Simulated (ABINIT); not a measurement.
Run report: InPd, phonon calculation (part 1 of 2)

InPd (Pm-3m, 2 atoms in the cell), computed with Kohn-Sham DFT of a periodic cell, PBEsol, PseudoDojo NC SR PBEsol v0.4.1 standard, no spin polarisation (ABINIT 10.8.3).

The structure derives from a Materials Project entry.

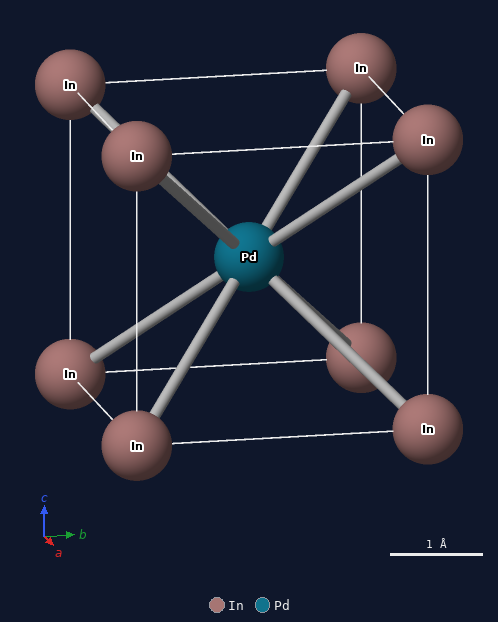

Figure 1. The structure as given in the input (ball-and-stick view of the cell of the calculation, seen slightly off an axis). An atom can appear more than once, as a periodic image. Near neighbours in the periodic cell (some may lie outside the picture): In has 8 Pd at 2.83 Å; Pd has 8 In at 2.83 Å.

### Input file
```
# Datasets
ndtset 2

# Pseudopotentials
pp_dirpath "./"
pseudos "In.upf, Pd.upf"

# Structure
acell 3.27188478 3.27188478 3.27188478 Angstrom
rprim
     1.0000000000     0.0000000000     0.0000000000
     0.0000000000     1.0000000000     0.0000000000
     0.0000000000     0.0000000000     1.0000000000
ntypat 2
znucl 49 46
natom 2
typat 1 2
xred
            0.0            0.0            0.0
            1/2            1/2            1/2

# Plane-wave basis
ecut 1006.821291 eV

# k points
ngkpt 10 10 10
nshiftk 1
shiftk 0.0 0.0 0.0

# Exchange and correlation
ixc -116133

# Bands and occupations
nband 24
occopt 4
tsmear 0.2 eV

# SCF cycle
nstep 80

# Output
prteig 0
prtebands 0
prtwf 0
prtden 0
prtpot 0

# Dataset 1: ground state
kptopt1 1
tolvrs1 1.0e-15
prtwf1 1
tolwfr1 1.0e-14
nbdbuf1 4
nline1 6

# Dataset 2: response at q = 0 to atomic displacements
rfphon2 1
rfatpol2 1 2
rfdir2 1 1 1
getwfk2 1
kptopt2 2
nqpt2 1
qpt2 0.0 0.0 0.0
tolvrs2 1.0e-10
```

### File mrgddb.in
```
merged_DDB
InPd
2
runo_DS1_DDB
runo_DS2_DDB
```

### File anaddb.abi
```
ddb_filepath "merged_DDB"
output_file "anaddb.abo"
outdata_prefix "ana"
asr 1
chneut 0
dipdip 0
dieflag 0
enunit 0
eivec 1
nph1l 1
qph1l 0.0 0.0 0.0 1.0
```

Hardware: 4 threads of Intel Xeon (Sapphire Rapids), 32 GiB of memory available, shared host.

Launched with:
```bash
mpirun --bind-to none -np 4 abinit run.abi > log 2>&1
mrgddb < mrgddb.in > mrgddb.log 2>&1
anaddb anaddb.abi > anaddb.log 2>&1
```

### Output
```
.Version 10.8.3 of ABINIT
 DATASET    1 : space group Pm -3 m (#221); Bravais cP (primitive cubic)
================================================================================
 Values of the parameters that define the memory need for DATASET  1.
     intxc =       0    ionmov =       0      iscf =       7    lmnmax =       6
     lnmax =       6     mgfft =      36  mpssoang =       3    mqgrid =    3001
     natom =       2  nloc_mem =       1    nspden =       1   nspinor =       1
    nsppol =       1      nsym =      48    n1xccc =    2501    ntypat =       2
    occopt =       4   xclevel =       2
       mpw =        2558          nfft =       46656          nkpt =          56
================================================================================
================================================================================

 DATASET    2 : space group Pm -3 m (#221); Bravais cP (primitive cubic)
================================================================================
 Values of the parameters that define the memory need for DATASET  2 (RF).
     intxc =       0      iscf =       7    lmnmax =       6     lnmax =       6
     mgfft =      36  mpssoang =       3    mqgrid =    3001     natom =       2
  nloc_mem =       1    nspden =       1   nspinor =       1    nsppol =       1
      nsym =      48    n1xccc =    2501    ntypat =       2    occopt =       4
   xclevel =       2
      nfft =       46656          nkpt =         504
================================================================================
================================================================================

--------------------------------------------------------------------------------
------------- Echo of variables that govern the present computation ------------
--------------------------------------------------------------------------------
 -outvars: echo values of preprocessed input variables --------
            acell      6.1829661497E+00  6.1829661497E+00  6.1829661497E+00 Bohr
              amu      1.14820000E+02  1.06420000E+02
             ecut      3.70000000E+01 Hartree
           getwfk1          0
           getwfk2          1
                       outvar_i_n : Printing only first  50 k-points.
              ixc     -116133
           jdtset        1    2
                       outvar_i_n : Printing only first  50 k-points.
           kptopt1          1
           kptopt2          2
         kptrlatt       10    0    0      0   10    0      0    0   10
          kptrlen      6.18296615E+01
            natom           2
            nband1         24
            nband2         24
           nbdbuf1          4
           nbdbuf2          2
           ndtset           2
            ngfft          36      36      36
             nkpt1         56
             nkpt2        504
            nline1          6
            nline2          4
             nqpt1          0
             nqpt2          1
            nstep          80
             nsym          48
           ntypat           2
                       prtocc : prtvol=0, do not print more k-points.
                       prtocc : prtvol=0, do not print more k-points.
           occopt           4
        optdriver1          0
        optdriver2          1
           prtden           0
        prtebands           0
           prteig           0
            prtwf1          1
            prtwf2          0
           rfphon1          0
           rfphon2          1
          spgroup         221
           tolvrs1     1.00000000E-15
           tolvrs2     1.00000000E-10
           tolwfr1     1.00000000E-14
           tolwfr2     0.00000000E+00
           tsmear      7.34986444E-03 Hartree
            typat      1  2
                       outvars : Printing only first  50 k-points.
           xangst      0.0000000000E+00  0.0000000000E+00  0.0000000000E+00
                       1.6359423900E+00  1.6359423900E+00  1.6359423900E+00
            xcart      0.0000000000E+00  0.0000000000E+00  0.0000000000E+00
                       3.0914830749E+00  3.0914830749E+00  3.0914830749E+00
             xred      0.0000000000E+00  0.0000000000E+00  0.0000000000E+00
                       5.0000000000E-01  5.0000000000E-01  5.0000000000E-01
            znucl       49.00000   46.00000

================================================================================

 chkinp: Checking input parameters for consistency, jdtset=   1.

 chkinp: Checking input parameters for consistency, jdtset=   2.

================================================================================
== DATASET  1 ==================================================================

--- !DatasetInfo
iteration_state: {dtset: 1, }
dimensions: {natom: 2, nkpt: 56, mband: 24, nsppol: 1, nspinor: 1, nspden: 1, mpw: 2558, }
cutoff_energies: {ecut:  37.0, pawecutdg:  -1.0, }
electrons: {nelect:   3.10000000E+01, charge:   0.00000000E+00, occopt:   4.00000000E+00, tsmear:   7.34986444E-03, }
meta: {optdriver: 0, ionmov: 0, optcell: 0, iscf: 7, paral_kgb: 0, }
...

 Real(R)+Recip(G) space primitive vectors, cartesian coordinates (Bohr,Bohr^-1):
 R(1)=  6.1829661  0.0000000  0.0000000  G(1)=  0.1617347  0.0000000  0.0000000
 R(2)=  0.0000000  6.1829661  0.0000000  G(2)=  0.0000000  0.1617347  0.0000000
 R(3)=  0.0000000  0.0000000  6.1829661  G(3)=  0.0000000  0.0000000  0.1617347
 Unit cell volume ucvol=  2.3636905E+02 bohr^3
 Angles (23,13,12)=  9.00000000E+01  9.00000000E+01  9.00000000E+01 degrees

 getcut: wavevector=  0.0000  0.0000  0.0000  ngfft=  36  36  36
         ecut(hartree)=     37.000   => boxcut(ratio)=   2.12637

--- Pseudopotential description ------------------------------------------------
- pspini: atom type   1  psp file is ./In.upf
  49.00000  13.00000  180301                  znucl, zion, pspdat
12 -116133 2 -1 1940                          pspcod,pspxc,lmax,lloc,mmax
     nproj     2     2     2

- pspini: atom type   2  psp file is ./Pd.upf
  46.00000  18.00000  180301                  znucl, zion, pspdat
12 -116133 2 -1 1238                          pspcod,pspxc,lmax,lloc,mmax
     nproj     2     2     2

   1.59192604E+03                                ecore*ucvol(ha*bohr**3)
--------------------------------------------------------------------------------

================================================================================

--- !BeginCycle
iteration_state: {dtset: 1, }
solver: {iscf: 7, nstep: 80, nline: 6, wfoptalg: 0, }
tolerances: {tolwfr: 1.00E-14, tolvrs: 1.00E-15, }
...

     iter   Etot(hartree)      deltaE(h)  residm     vres2
 ETOT  1  -200.91456957583    -2.009E+02 9.414E-02 8.326E+02
 ETOT  2  -200.71185921152     2.027E-01 7.304E-05 1.968E+03
 ETOT  3  -201.19370704752    -4.818E-01 6.464E-03 1.749E+01
 ETOT  4  -201.19723450416    -3.527E-03 3.117E-05 1.495E+00
 ETOT  5  -201.19753625921    -3.018E-04 7.182E-06 5.543E-02
 ETOT  6  -201.19754536759    -9.108E-06 1.883E-07 4.862E-05
 ETOT  7  -201.19754537922    -1.164E-08 2.857E-10 7.610E-06
 ETOT  8  -201.19754538013    -9.051E-10 3.035E-11 5.820E-07
 ETOT  9  -201.19754538026    -1.297E-10 2.382E-12 9.875E-09
 ETOT 10  -201.19754538026     3.837E-12 3.362E-14 1.609E-12
 ETOT 11  -201.19754538025     6.224E-12 9.245E-15 7.749E-14
 ETOT 12  -201.19754538026    -6.509E-12 9.404E-15 7.280E-15
 ETOT 13  -201.19754538026    -4.974E-12 9.471E-15 1.521E-17

 At SCF step   13  max residual=  9.47E-15 < tolwfr=  1.00E-14 AND vres2   =  1.52E-17 < tolvrs=  1.00E-15 =>converged.

 Cartesian components of stress tensor (hartree/bohr^3)
  sigma(1 1)=  9.87607810E-05  sigma(3 2)=  0.00000000E+00
  sigma(2 2)=  9.87607810E-05  sigma(3 1)=  0.00000000E+00
  sigma(3 3)=  9.87607810E-05  sigma(2 1)=  0.00000000E+00

--- !ResultsGS
iteration_state: {dtset: 1, }
comment   : Summary of ground state results
lattice_vectors:
- [  6.1829661,   0.0000000,   0.0000000, ]
- [  0.0000000,   6.1829661,   0.0000000, ]
- [  0.0000000,   0.0000000,   6.1829661, ]
lattice_lengths: [   6.18297,    6.18297,    6.18297, ]
lattice_angles: [ 90.000,  90.000,  90.000, ] # degrees, (23, 13, 12)
lattice_volume:   2.3636905E+02
convergence: {deltae: -4.974E-12, res2:  1.521E-17, residm:  9.471E-15, diffor: null, }
etotal    :  -2.01197545E+02
entropy   :   0.00000000E+00
fermie    :   4.04112059E-01
cartesian_stress_tensor: # hartree/bohr^3
- [  9.87607810E-05,   0.00000000E+00,   0.00000000E+00, ]
- [  0.00000000E+00,   9.87607810E-05,   0.00000000E+00, ]
- [  0.00000000E+00,   0.00000000E+00,   9.87607810E-05, ]
pressure_GPa:  -2.9056E+00
xred      :
- [  0.0000E+00,   0.0000E+00,   0.0000E+00, In]
- [  5.0000E-01,   5.0000E-01,   5.0000E-01, Pd]
cartesian_forces: # hartree/bohr
- [ -0.00000000E+00,  -0.00000000E+00,  -0.00000000E+00, ]
- [ -0.00000000E+00,  -0.00000000E+00,  -0.00000000E+00, ]
force_length_stats: {min:   0.00000000E+00, max:   0.00000000E+00, mean:   0.00000000E+00, }
...

 Integrated electronic density in atomic spheres:
 ------------------------------------------------
 Atom  Sphere_radius  Integrated_density
    1        2.00000          9.88493196
    2        2.00000         15.30817094
================================================================================

 ----iterations are completed or convergence reached----
```
